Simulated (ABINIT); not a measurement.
# Quasiparticle gap of PbI2 (P-3m1) in ABINIT, part 3 of 3

Wanted: ground state, empty states, screening and self-energy for PbI2 (P-3m1).

ABINIT 10.8.3; PBE and many-body steps on it, plane waves. Known limits of the many-body steps: not at the basis limit; exchange with frozen shells missing; screening head approximate; coarse k mesh.

So far. Step 4 (Empty states on the mesh, 3×3×2 mesh, 216 bands): On this mesh the gap is 1.430 eV. Step 5 (Screening, 3×3×2 mesh, 198 bands, screening to 98 eV): Local fields lower ε∞ by 16 %. On a Γ-centred mesh this coarse the value itself is usually too large, while a short band sum pulls it down.

### Step 6. Self-energy, 3×3×2 mesh, 198 bands, screening to 98 eV

The self-energy is evaluated for the states that the input lists, and the levels follow from it, in one-shot runs by the linearised quasiparticle equation.

This step: G0W0 on PBE with spin-orbit coupling, plane waves, norm-conserving pseudopotentials.

Input file run.abi:

```
acell 3*1.0 Angstrom
rprim 
  4.554999999978 0.000000000005 0.000000000000
  -2.277499999993 3.944745714217 0.000000000000
  0.000000000000 0.000000000000 6.977000000000
ntypat 2
znucl 82 53
natom 3
typat 1 2 2
xred 
  0.000000000000 0.000000000000 0.000000000000
  0.333333333333 0.666666666667 0.265000000000
  0.666666666667 0.333333333333 0.735000000000
pp_dirpath "pseudos"
pseudos "Pb.upf, I.upf"
ecut 31
nspinor 2
ngkpt 3 3 2
nshiftk 1
shiftk 0 0 0
kptopt 1
chksymbreak 0
istwfk *1
occopt 1
irdwfk 1
optdriver 4
nband 198
gwcalctyp 0
ecutsigx 31
symsigma 0
nkptgw 2
kptgw 
  0.0000000000 0.0000000000 0.5000000000
  0.0000000000 0.0000000000 0.0000000000
bdgw 
  25 32
  25 32
ecuteps 3.6
irdscr 1
ppmodel 1
indata_prefix "in"
outdata_prefix "out"
tmpdata_prefix "tmp"
```

On the command line:

```
OMP_NUM_THREADS=1 mpirun -n 4 abinit run.abi > log
```

Numbers of over 12 decimals in the logs are rounded to 6 here.

Log:

```text
.Version 10.8.3 of ABINIT. v10.8.2 released Aug 2026.

 Symmetries : space group P-3 m 1 (#164); Bravais hP (primitive hexag.)
[... echo of the input left out ...]
== DATASET  1 ==================================================================
-   mpi_nproc: 4, omp_nthreads: 1 (-1 if OMP is not activated)

--- !DatasetInfo
iteration_state: {dtset: 1, }
dimensions: {natom: 3, nkpt: 6, mband: 198, nsppol: 1, nspinor: 2, nspden: 1, mpw: 7018, }
cutoff_energies: {ecut:  31.0, pawecutdg:  -1.0, }
electrons: {nelect:   2.80000000E+01, charge:   0.00000000E+00, occopt:   1.00000000E+00, tsmear:   1.00000000E-02, }

 SIGMA: Calculation of the GW corrections

 Based on a program developped by R.W. Godby, V. Olevano, G. Onida, and L. Reining.
 Incorporated in ABINIT by V. Olevano, G.-M. Rignanese, and M. Torrent.
.Using double precision arithmetic ; gwpc =  8

[... cell and pseudopotentials left out ...]
--------------------------------------------------------------------------------

 ==== K-mesh for the wavefunctions ====
 Number of points in the irreducible wedge :     6
[... list of points left out ...]
 Together with 12 symmetry operations and time-reversal symmetry
 yields    18 points in the full Brillouin Zone.

 ==== Q-mesh for screening function ====
 Number of points in the irreducible wedge :     6
[... list of points left out ...]
 Together with 12 symmetry operations and time-reversal symmetry
 yields    18 points in the full Brillouin Zone.

 vcoul_init : cutoff-mode = AUXILIARY_FUNCTION
 q-points for optical limit:   1
     1)      0.000010    0.000020    0.000030
 setmesh: FFT mesh size selected  =    40x   40x   72
          total number of points  =       115200

 Number of electrons calculated from density =   28.0000; Expected =   28.0000
 average of density, n =  0.033097
 r_s =    1.9322
 omega_plasma =   17.5488 [eV]

 === KS Band Gaps ===
  >>>> For spin  1
   Minimum direct gap =   1.4298 [eV], located at k-point      :   0.0000  0.0000  0.5000
   Fundamental gap    =   1.4298 [eV], Top of valence bands at :   0.0000  0.0000  0.5000
                                       Bottom of conduction at :   0.0000  0.0000  0.5000
 SIGMA fundamental parameters:
 PLASMON POLE MODEL  1
 number of plane-waves for SigmaX                 6957
 number of plane-waves for SigmaC and W            287
 number of plane-waves for wavefunctions          6957
 number of bands                                   198
 number of independent spin polarizations            1
 number of spinorial components                      2
 number of k-points in IBZ                           6
 number of q-points in IBZ                           6
 number of symmetry operations                      12
 number of k-points in BZ                           18
 number of q-points in BZ                           18
 number of frequencies for dSigma/dE                 9
 frequency step for dSigma/dE [eV]                0.25
 number of omega for Sigma on real axis              0
 max omega for Sigma on real axis  [eV]           0.00
 zcut for avoiding poles [eV]                     0.10

 EPSILON^-1 parameters (SCR file):
 dimension of the eps^-1 matrix on file            287
 dimension of the eps^-1 matrix used               287
 number of plane-waves for wavefunctions          6957
 number of bands                                   198
 number of q-points in IBZ                           6
 number of frequencies                               2
 number of real frequencies                          1
 number of imag frequencies                          1

 matrix elements of self-energy operator (all in [eV])

 Perturbative Calculation

--- !SelfEnergy_ee
iteration_state: {dtset: 1, }
kpoint     : [   0.000,    0.000,    0.500, ]
spin       : 1
KS_gap     :    1.430
QP_gap     :    1.975
Delta_QP_KS:    0.545
data: !SigmaeeData |
     Band     E0 <VxcDFT>   SigX SigC(E0)      Z dSigC/dE  Sig(E)    E-E0       E
       25   0.862 -11.363 -13.761   2.027   0.771  -0.297 -11.649  -0.286   0.576
       26   0.862 -11.363 -13.761   2.027   0.771  -0.297 -11.649  -0.286   0.576
       27   1.460 -11.749 -13.582   1.520   0.778  -0.286 -11.992  -0.243   1.217
       28   1.460 -11.749 -13.582   1.520   0.778  -0.286 -11.992  -0.243   1.217
       29   2.890 -10.108  -7.364  -2.365   0.795  -0.258  -9.807   0.302   3.192
       30   2.890 -10.108  -7.364  -2.365   0.795  -0.258  -9.807   0.302   3.192
       31   4.337  -9.300  -6.174  -2.804   0.798  -0.254  -9.043   0.257   4.594
       32   4.337  -9.300  -6.174  -2.804   0.798  -0.254  -9.043   0.257   4.594

--- !SelfEnergy_ee
iteration_state: {dtset: 1, }
kpoint     : [   0.000,    0.000,    0.000, ]
spin       : 1
KS_gap     :    2.210
QP_gap     :    2.874
Delta_QP_KS:    0.664
data: !SigmaeeData |
     Band     E0 <VxcDFT>   SigX SigC(E0)      Z dSigC/dE  Sig(E)    E-E0       E
       25   0.674 -11.239 -13.728   2.080   0.769  -0.300 -11.553  -0.314   0.360
       26   0.674 -11.239 -13.728   2.080   0.769  -0.300 -11.553  -0.314   0.360
       27   0.863 -11.321 -13.779   2.037   0.770  -0.299 -11.645  -0.324   0.539
       28   0.863 -11.321 -13.779   2.037   0.770  -0.299 -11.645  -0.324   0.539
       29   3.072 -10.316  -7.534  -2.352   0.792  -0.262  -9.976   0.340   3.412
       30   3.072 -10.316  -7.534  -2.352   0.792  -0.262  -9.976   0.340   3.412
       31   4.552  -9.400  -6.195  -2.839   0.796  -0.257  -9.109   0.291   4.843
       32   4.552  -9.400  -6.195  -2.839   0.796  -0.257  -9.109   0.291   4.843

== END DATASET(S) ==============================================================
================================================================================

 -outvars: echo values of variables after computation  --------
           etotal      0.0000000000E+00
            nband         198
             nkpt           6
          spgroup         164
 [... the other variables as echoed above ...]

 Calculation completed.
```

Wall time 2.2 min (4 MPI ranks of Arm Neoverse V1, shared host); peak memory 1.8 GiB; 9 min of CPU time.

This step gave:

| Quantity | Value |
| --- | --- |
| G0W0 gap on the points computed | 1.975 eV |
| starting gap on the mesh | 1.430 eV |
| k of the valence top | 0, 0, 0.5 |
| k of the conduction bottom | 0, 0, 0.5 |
| Z at the valence top | 0.778 |
| Z at the conduction bottom | 0.795 |
| least direct G0W0 gap on the computed points | 1.975 eV |

The gap on the mesh goes from 1.43 eV to 1.98 eV, a correction of +0.55 eV.

Limits: finite bands, cutoff and mesh; exchange with frozen shells missing; screening head approximate; coarse k mesh. v1 is the top filled band, c1 the lowest empty one. The levels before and after the correction (eV, zero at the valence-band top of each column):

```csv
,conduction bottom,valence top
Kohn-Sham,1.43,0.00
G0W0,1.98,0.00
```

|  | level | energy (eV) |
| --- | --- | --- |
| Kohn-Sham | (0 0 0.5) v4-v3 | -0.599 |
| Kohn-Sham | (0 0 0.5) v2-v1 | 0.000 |
| Kohn-Sham | (0 0 0.5) c1-c2 | 1.430 |
| Kohn-Sham | (0 0 0.5) c3-c4 | 2.877 |
| G0W0 | (0 0 0.5) v4-v3 | -0.641 |
| G0W0 | (0 0 0.5) v2-v1 | 0.000 |
| G0W0 | (0 0 0.5) c1-c2 | 1.975 |
| G0W0 | (0 0 0.5) c3-c4 | 3.377 |

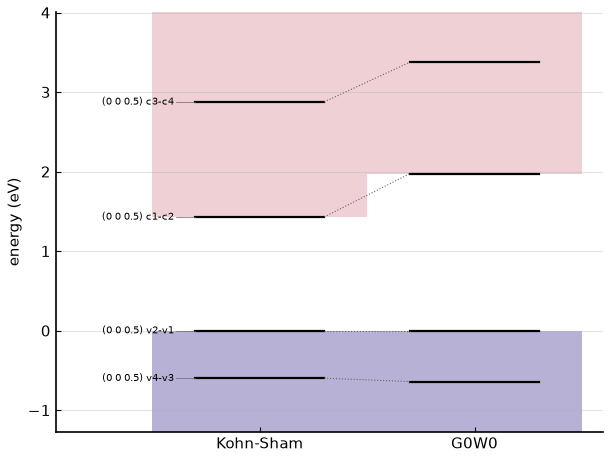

Levels before and after the correction. Shaded: valence and conduction bands.

### Step 7. Where the time went

Times are wall times on 4 MPI ranks of Arm Neoverse V1, shared host, good to a factor of about two.

```csv
step,time,share,memory (GiB)
ground state,1.9 min,12 %,0.47
bands along the symmetry lines,2.7 min,17 %,0.68
empty states on the mesh,7 min,45 %,0.61
screening,1.8 min,12 %,2.1
self-energy,2.2 min,14 %,1.8
```

### Step 8. Outcome

```
PBE gap              : 1.43 eV, direct
G0W0 gap on the mesh : 1.98 eV
GW settings          : 3×3×2 mesh, 198 bands, screening to 98 eV, Godby-Needs plasmon pole
known limits         : not at the basis limit; exchange with frozen shells missing; screening head approximate; coarse k mesh
```

**Reading.** G0W0 moves the gap on the mesh from 1.43 eV to 1.98 eV (+0.55 eV), with Z of 0.78 and 0.80 at the edges. Local fields lower the RPA ε∞ on this mesh from 7.42 to 6.23; a Γ-centred mesh this coarse tends to raise both, most where the direct gap is narrow, while a short band sum lowers them. Only 2 of the mesh's irreducible points were corrected, so a valley elsewhere could overtake. The dearest step here is «empty states on the mesh». Bands and cutoff are finite, so the gap is not at the basis limit. The miss can reach some tenths of an eV and take either sign; the mesh is an error of its own. In the G0W0 run levels were corrected at 2 k points alone, so a gap called «on the mesh» is the least over those, and an edge elsewhere would be missed. The 3×3×2 mesh is coarse for this cell, which bears on the long-range parts of exchange and screening. The norm-conserving file of at least one element keeps a d shell over frozen s and p shells of the same row. Exchange with those shells is missing from the self-energy, an error of 0.3 to 0.9 eV in cases checked, whose sign depends on which edge lies on those atoms. The long-wavelength limit of the screening leaves out the non-local commutator, which shifts ε∞.

[Paths, hosts, dates, memory and timing lines, banners, echoed tables and standing remarks are left out of the program output.]

[Logs are printed without paths, hosts, clocks, repeated set-up lines and the standing remarks that a program may print on its own settings, such as how far it seeks lower states.]

[Runs of the session that timed out or met a known fault of the program may be left out.]

[Hosts, paths, dates, database ids (printed as entryN), source tags and the programs' standing remarks are cut or masked in the printed files.]

[G0W0 gaps are taken among the corrected bands and points alone; a level outside them can change the order at an edge.]

[Where the unnamed code stands beside ABINIT at settings called matched, ABINIT's density can come from a denser mesh and the files from another edition; pairs whose starting gaps differed by over 0.03 eV were left out, so agreement reads better than it is.]
